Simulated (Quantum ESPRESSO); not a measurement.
# Vibrational modes of Ca₂Ge

Ca₂Ge, cubic, space group Fm3̄m (No. 225). The arrows show how the atoms move in two of the vibrations at the zone centre; half a period later all arrows turn round. Modes computed with LDA in Quantum ESPRESSO (a plane-wave cutoff of 1061 eV and 8 × 8 × 8 k-points), at the computed lattice constants.

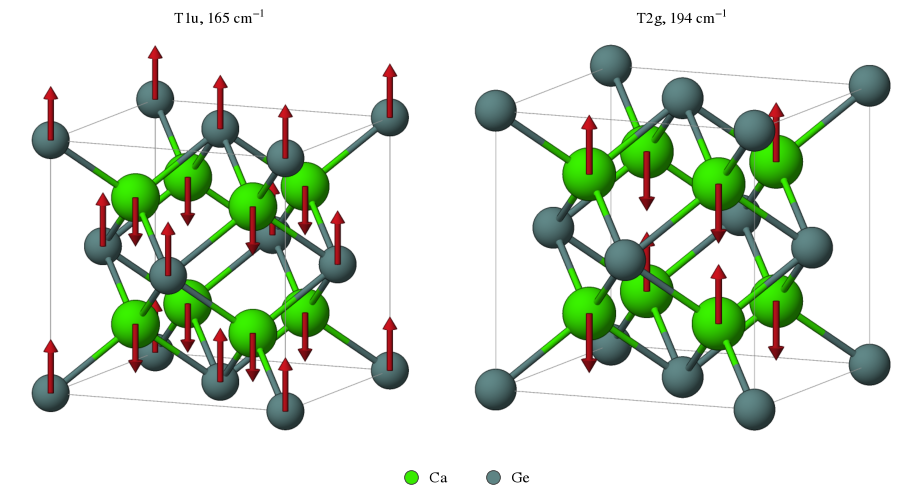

The T1u mode at 165 cm⁻¹ is threefold, so the motion can also point elsewhere; in it Ge has 52 % of the kinetic energy. The T2g mode at 194 cm⁻¹ is threefold, so the motion can also point elsewhere; in it only Ca atoms move. It absorbs no infrared light. The electric field that a polar vibration sets up near the zone centre splits off a longitudinal mode at a higher frequency, which isn't drawn here.

The run says nothing on whether this crystal structure is the stable one.

Wall times in the study that this comes from, which may hold more runs than are used here (LDA, Ca2Ge, 3 atoms, k-mesh 8×8×8, cutoff 78 Ry), on shared hosts:

| program | run | hardware | wall time |
| --- | --- | --- | --- |
| Quantum ESPRESSO's pw.x | SCF | 4 MPI ranks of Arm Neoverse V2 | 30 s |
| Quantum ESPRESSO's ph.x | phonons by linear response | 4 MPI ranks of Arm Neoverse V2 | 12 min |
| Quantum ESPRESSO's dynmat.x | zone-centre modes, IR and Raman | 1 thread of Arm Neoverse V2 | 0.47 s |

Each time is that of one step. Some steps read the files of earlier runs, which need not all be listed here.

[This study's Quantum ESPRESSO runs used version 7.5.]
